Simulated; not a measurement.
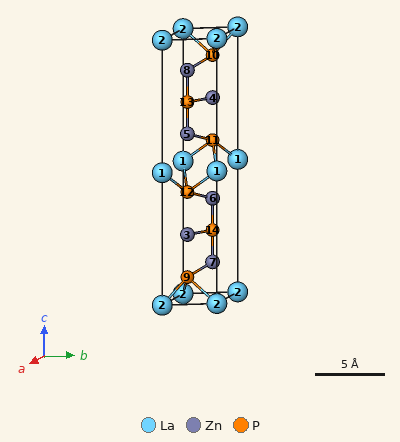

The input geometry (ball-and-stick view of the cell of the calculation, seen slightly off an axis; atoms are numbered from 1 in the order of the input). An atom can appear more than once, as a periodic image.

**Single-point calculation, with input and output: LaZn3P3**

- system: LaZn3P3 (P6₃/mmc, 14 atoms in the cell)
- method: DFT PBEsol, scalar-relativistic, plane waves, PAW, no spin polarisation

The structure derives from a Materials Project entry. Figures and captions count atoms from 1; the log counts them from 0 in places.

### What the program printed
```
Warning: checkpoint.read: basis.xc_grid differs: saved 2, current 1 (points along each axis for each point of the dense box; where the key is left out runs that use forces, runs that use the stress, dielectric runs by a finite field, finite-displacement phonons, runs of phonons.displacement_patterns under a GGA or a meta-GGA, phonons by method: dfpt, dielectric runs by the response, runs on support functions, runs on PAW files under a meta-GGA or a hybrid on one, runs at kind: all_electron or under a hybrid on a GGA, runs under a text's formulas of a gradient, and runs on PAW files that evaluate rPW86 or Becke's exchange or LYP's correlation can take a finer level, which can go by the root key accuracy; a number is taken as typed: the saved number, typed, holds this deck to the state's level, where the deck is accepted there); the SCF iterates at this deck's level from the saved density; a trajectory continued from that state goes on on another energy surface; basis.xc_grid: 2, typed and accepted, keeps it on the saved one
Engine: dft, x86_64-unknown-linux-gnu
Pseudopotentials: kind: paw
Pseudopotential: La, paw, valence charge 11, recommended cutoff 420 eV (normal), La.paw
Pseudopotential: Zn, paw, valence charge 12, recommended cutoff 420 eV (normal), Zn.paw
Pseudopotential: P, paw, valence charge 5, recommended cutoff 420 eV (normal), P.paw
Functional definition: PBEsol
  exchange = pbesol_x
  correlation = pbesol_c
Crystal: 14 atoms, lattice volume = 277.675 Å³
Basis set: ecut = 420 eV, 5443 PW (Γ)
Bands: 76, of which v1, the nominal top of the filled ones, is band 62 counted from 1 (61 counted from 0)
Symmetry: 24 space group operations
Space group: P63/mmc (ITA 194), of the structure as read, at distance tolerance 6.5e-5 Å
k-points: 38 of 288
Non-local potential: La, projectors of the file, l = 0: 3, l = 1: 2, l = 2: 2, l = 3: 3
Non-local potential: Zn, projectors of the file, l = 0: 2, l = 1: 2, l = 2: 3, l = 3: 1
Non-local potential: P, projectors of the file, l = 0: 2, l = 1: 2, l = 2: 2
PAW form: soft (Blöchl's): semilocal exchange-correlation on the pseudo side does not see the compensation charge
PAW frozen core: La, regenerated for the run's functional, and the local potential with it (the file was generated under x = pbe(κ = 0.804, μ = 0.2195149727645171), c = pbe(β = 0.06672455060314922))
PAW frozen core: Zn, regenerated for the run's functional, and the local potential with it (the file was generated under x = pbe(κ = 0.804, μ = 0.2195149727645171), c = pbe(β = 0.06672455060314922))
PAW frozen core: P, regenerated for the run's functional, and the local potential with it (the file was generated under x = pbe(κ = 0.804, μ = 0.2195149727645171), c = pbe(β = 0.06672455060314922))
PAW one-centre angular grid: La, 590 points (default); XC on 64 Gauss nodes
PAW one-centre angular grid: Zn, 590 points (default); XC on 64 Gauss nodes
PAW one-centre angular grid: P, 110 points (default); XC on 64 Gauss nodes
Initial density: read from a saved state, or passed on in memory by an earlier SCF of this step, an earlier step, the calling program or the single point that the run made first
Initial wavefunctions: pseudopotential atomic-orbital guess
Functional: x = pbesol(κ = 0.804, μ = 0.12345679012345678), c = pbesol(β = 0.046)
iter 1 solved again at ethr=5.08e-7 eV; its pass at ethr=3.10e-3 eV (dr2=6.30e-4 eV) is discarded
SCF iter   1: F=—  HF=-36456.869390 eV  |F-HF|=—  |Δ(HF+E_count)|=         —  Δρ=4.97e-6  dr2=7.58e-8  ethr=5.08e-7  ⟨swp⟩=4.5  Hψ=23914  notcnv=0
eigensolver tolerance schedule: the retry pair's looser diagonalisation over-reported the residual by 8302.90 of it (diagonalisation noise at an unbounded share of the residual, at the tolerance the schedule requests for it); recorded, not acted on — ethr = c·dr2/N_el stays at c = 1.0e-1
preconditioner: auto → Resta (q_TF=auto, 2.385 Å⁻¹)  ε∞=8.3  [insulator: Δε(μ)=0.090 eV  Ē_g=9.017 eV  σ=0.010 eV  W_gap=1.00  n_scr=68 (ndim 8)  ℏωp=24.4 eV  f_vac=0.013  D(μ)=0.00/eV (n_scr^D=0)  ε∞_Penn≈8.3]
SCF iter   2: F=—  HF=-36456.869463 eV  |F-HF|=—  |Δ(HF+E_count)|=   7.29e-5  Δρ=2.00e-6  dr2=1.92e-8  ethr=6.12e-11  ⟨swp⟩=8.7  Hψ=11942  notcnv=0
SCF iter   3: F=-36456.869463 eV  HF=-36456.869463 eV  |F-HF|=5.25e-9  |Δ(HF+E_count)|=   9.36e-9  Δρ=1.72e-6  dr2=9.47e-9  ethr=1.55e-11  ⟨swp⟩=1.1  Hψ=7693  notcnv=0
SCF 1 converged in 3 iterations: F = -36456.869463 eV  dr2 = 9.47e-9
  greatest PAW one-centre occupation: 0.983 electrons in one spin orbital (limit 2), on the Zn atom at site 3 (counted from 0), in its partial waves of l = 2
NSCF: frozen V_eff on 30 k-points
SCF converged after 3 iterations
Free energy (F): -36456.869463 eV
Harris-Foulkes:  -36456.869463 eV  (|F-HF|=5.25e-9)
Internal energy: -36456.869463 eV  (E = F + TS)
E sigma→0 (E₀):  -36456.869463 eV
Fermi energy:    9.157112 eV
--- Per-component energies (eV) ---
  E_band       = 142.942435
  E_kinetic    = 1597.807936
  E_local      = -12287.745205  (includes V_loc(G=0)·N_el)
  E_nonlocal   = 4080.123128
  E_hartree    = 5133.956783
  E_xc         = -1462.922771
  E_vxc        = -981.504482  (∫ρ·V_xc dr)
  E_paw        = -24717.152073  (= ΣΔE_a)
  E_vpaw       = -2533.655770  (= ΣTr[D̂ρ^β])
  E_aug_tail   = -0.002166  (compensation charges beyond the density's cutoff)
  E_ewald      = -8806.334820
  E_core_change = 5.399725  (= ΣΔE_core)
  E_smearing   = -0.000000  (= −TS)
  E_closure    = 0.000000  (closes the sum)
  Σ components = -36456.869463   (vs F -36456.869463, Δ=0.00e0)
--- Band table (eV; the first three rows and the last of 38) ---
  k-point 0: bands = ["-23.3567", "-23.3567", "-7.6140", "-7.6135", "-6.8530", "-6.8530", "-6.8530", "-6.8530", "-2.7279", "-2.5001", "-2.2152", "-1.6977", "-1.3238", "-1.0166", "1.5486", "1.5849", "1.5849", "1.5940", "1.5940", "1.5968", "1.5989", "1.5989", "1.6096", "1.6096", "1.7394", "1.7394", "1.7506", "1.7506", "1.7677", "1.7957", "1.7957", "1.8074", "1.8074", "1.9214", "2.1129", "2.1129", "2.1156", "2.1156", "2.4141", "2.4400", "2.4400", "2.4405", "2.4405", "2.5011", "3.7029", "4.4223", "5.5507", "6.9629", "7.0612", "7.0612", "7.0991", "7.0991", "7.2485", "7.9955", "7.9955", "8.1627", "8.1627", "8.5998", "8.9042", "8.9042", "9.1124", "9.1124", "10.0510", "10.0908", "10.4381", "10.4735", "10.6212", "10.6337", "10.6337", "10.7084", "10.7084", "10.9457", "11.2982", "11.2982", "11.3206", "11.3206"]
  k-point 1: bands = ["-23.3567", "-23.3567", "-7.6137", "-7.6137", "-6.8530", "-6.8530", "-6.8530", "-6.8530", "-2.6461", "-2.6461", "-1.9617", "-1.9617", "-1.1326", "-1.1326", "1.5668", "1.5668", "1.5880", "1.5880", "1.5880", "1.5880", "1.6056", "1.6056", "1.6056", "1.6056", "1.7445", "1.7445", "1.7445", "1.7445", "1.8020", "1.8020", "1.8020", "1.8020", "1.8495", "1.8495", "2.1143", "2.1143", "2.1143", "2.1143", "2.4403", "2.4403", "2.4403", "2.4403", "2.4474", "2.4474", "4.0151", "4.0151", "6.1258", "6.1258", "7.0794", "7.0794", "7.0794", "7.0794", "8.0728", "8.0728", "8.0728", "8.0728", "8.0785", "8.0785", "9.0139", "9.0139", "9.0139", "9.0139", "10.0718", "10.0718", "10.4349", "10.4349", "10.6729", "10.6729", "10.6729", "10.6729", "11.0145", "11.0145", "11.2863", "11.2863", "11.3092", "11.3092"]
  k-point 2: bands = ["-23.3521", "-23.3521", "-7.5936", "-7.5931", "-6.9214", "-6.9214", "-6.8652", "-6.8652", "-2.6574", "-2.4523", "-2.1288", "-1.6373", "-1.3206", "-1.0218", "1.5513", "1.5853", "1.5862", "1.5931", "1.5970", "1.6030", "1.6057", "1.6094", "1.6111", "1.6178", "1.7278", "1.7375", "1.7451", "1.7561", "1.7932", "1.7953", "1.8034", "1.8041", "1.8071", "1.9293", "2.1103", "2.1124", "2.1225", "2.1248", "2.4232", "2.4296", "2.4315", "2.4390", "2.4395", "2.5096", "3.8113", "4.4121", "5.6374", "6.3526", "6.8947", "7.0428", "7.0904", "7.2464", "7.3701", "7.3955", "7.6824", "7.8271", "8.0089", "8.4332", "8.5644", "8.6477", "8.7908", "9.0056", "10.0803", "10.1206", "10.4706", "10.7178", "10.7378", "10.8004", "10.8401", "10.8848", "11.0566", "11.2163", "11.2417", "11.2499", "11.2614", "11.3005"]
  k-point 37: bands = ["-23.2782", "-23.2782", "-7.4596", "-7.4596", "-7.4596", "-7.4596", "-7.2471", "-7.2471", "-1.3468", "-1.3468", "-1.0210", "-1.0210", "-0.9965", "-0.9965", "1.5615", "1.5615", "1.6497", "1.6497", "1.6767", "1.6767", "1.6923", "1.6923", "1.7729", "1.7729", "1.8019", "1.8019", "1.8238", "1.8238", "1.8859", "1.8859", "2.1678", "2.1678", "2.2236", "2.2236", "2.2302", "2.2302", "2.2396", "2.2396", "2.3015", "2.3015", "2.3801", "2.3801", "2.8039", "2.8039", "3.5137", "3.5137", "4.0438", "4.0438", "4.3087", "4.3087", "4.8613", "4.8613", "5.7206", "5.7206", "6.6985", "6.6985", "6.8311", "6.8311", "6.8344", "6.8344", "7.4893", "7.4893", "10.5082", "10.5082", "10.8344", "10.8344", "10.8913", "10.8913", "11.1138", "11.1138", "11.3786", "11.3786", "11.4298", "11.4298", "11.4944", "11.4944"]
```

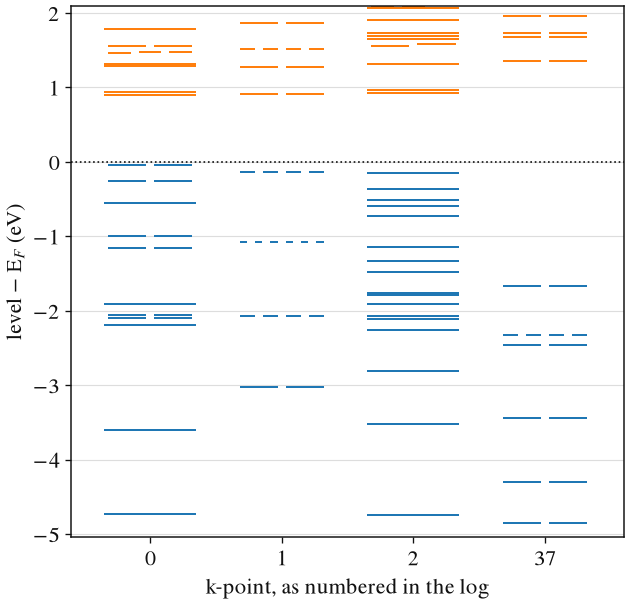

Kohn–Sham levels near the Fermi level (dotted) at the few k-points that the log prints; levels within 0.02 eV of each other stand side by side. Among these points the highest filled and lowest empty levels are 0.94 eV apart; the gap on the full mesh, 0.09 eV, has an edge at a point that isn't printed.

This output came from the following input.

### Input
```yaml
crystal:
  lattice:
    - [4.0192179684, 0.0, 0.0]
    - [-2.0096089842, 3.480744864, 0.0]
    - [0.0, 0.0, 19.8483221708]
  atoms:
    - { symbol: La, position: [0.0, 0.0, 0.5] }
    - { symbol: La, position: [0.0, 0.0, 0.0] }
    - { symbol: Zn, position: [0.6666666667, 0.3333333333, 0.25] }
    - { symbol: Zn, position: [0.3333333333, 0.6666666667, 0.75] }
    - { symbol: Zn, position: [0.6666666667, 0.3333333333, 0.6300209666] }
    - { symbol: Zn, position: [0.3333333333, 0.6666666667, 0.3699790334] }
    - { symbol: Zn, position: [0.3333333333, 0.6666666667, 0.1300209666] }
    - { symbol: Zn, position: [0.6666666667, 0.3333333333, 0.8699790334] }
    - { symbol: P, position: [0.6666666667, 0.3333333333, 0.0896127851] }
    - { symbol: P, position: [0.3333333333, 0.6666666667, 0.9103872149] }
    - { symbol: P, position: [0.3333333333, 0.6666666667, 0.5896127851] }
    - { symbol: P, position: [0.6666666667, 0.3333333333, 0.4103872149] }
    - { symbol: P, position: [0.6666666667, 0.3333333333, 0.75] }
    - { symbol: P, position: [0.3333333333, 0.6666666667, 0.25] }
basis:
  ecutwfc: 420
kpoints:
  mp_grid: { grid: [12, 12, 2] }
hamiltonian:
  xc: pbesol
scf:
  occupations: { method: gaussian, width: 0.01 }
output:
  forces: false
  stress: false
  eigenvalues: true
  eigenstates:
    kpoints:
      - [0.0, 0.0, 0.0]
      - [0.012793568, -0.006396784, 0.0]
      - [-0.012793568, 0.006396784, 0.0]
      - [0.0, 0.011079555, 0.0]
      - [0.0, -0.011079555, 0.0]
      - [0.0, 0.0, 0.063179172]
      - [0.0, 0.0, -0.063179172]
      - [0.009046419, 0.003311219, 0.0]
      - [-0.009046419, -0.003311219, 0.0]
      - [0.009046419, -0.004523209, 0.044674421]
      - [-0.009046419, 0.004523209, -0.044674421]
      - [0.0, 0.007834428, 0.044674421]
      - [0.0, -0.007834428, -0.044674421]
      - [0.00738637, 0.002703599, 0.036476512]
      - [-0.00738637, -0.002703599, -0.036476512]
      - [0.0, 0.5, 0.0]
      - [0.012793568, 0.493603216, 0.0]
      - [-0.012793568, 0.506396784, 0.0]
      - [0.0, 0.511079555, 0.0]
      - [0.0, 0.488920445, 0.0]
      - [0.0, 0.5, 0.063179172]
      - [0.0, 0.5, -0.063179172]
      - [0.009046419, 0.503311219, 0.0]
      - [-0.009046419, 0.496688781, 0.0]
      - [0.009046419, 0.495476791, 0.044674421]
      - [-0.009046419, 0.504523209, -0.044674421]
      - [0.0, 0.507834428, 0.044674421]
      - [0.0, 0.492165572, -0.044674421]
      - [0.00738637, 0.502703599, 0.036476512]
      - [-0.00738637, 0.497296401, -0.036476512]
    e_range: [-1.589824, 1.589824]
checkpoint:
  read: start.run
  write: ck
  compress: false
  write_wavefunctions: false
  write_every: 100000
```

Run as:
```bash
dft run input.yaml --threads 8 --pin off --max-ram 22528MiB --backend cpu --events-out ev --progress --plain --runs-dir out
```

### Results in brief

```tsv
quantity	value
outcome	converged
space group (tolerance 0.01 Å)	P6₃/mmc (194)
electrons treated	124
free energy	−36456.8695 eV
Fermi energy	9.157 eV
gap on the k-point mesh	0.09 eV
hardware	8 threads of Intel Xeon @ 2.50GHz (Skylake/Cascade Lake), 189 GiB of memory available, shared host
wall time	17 s (CPU time 2.1 min)
peak memory	1.7 GiB
```
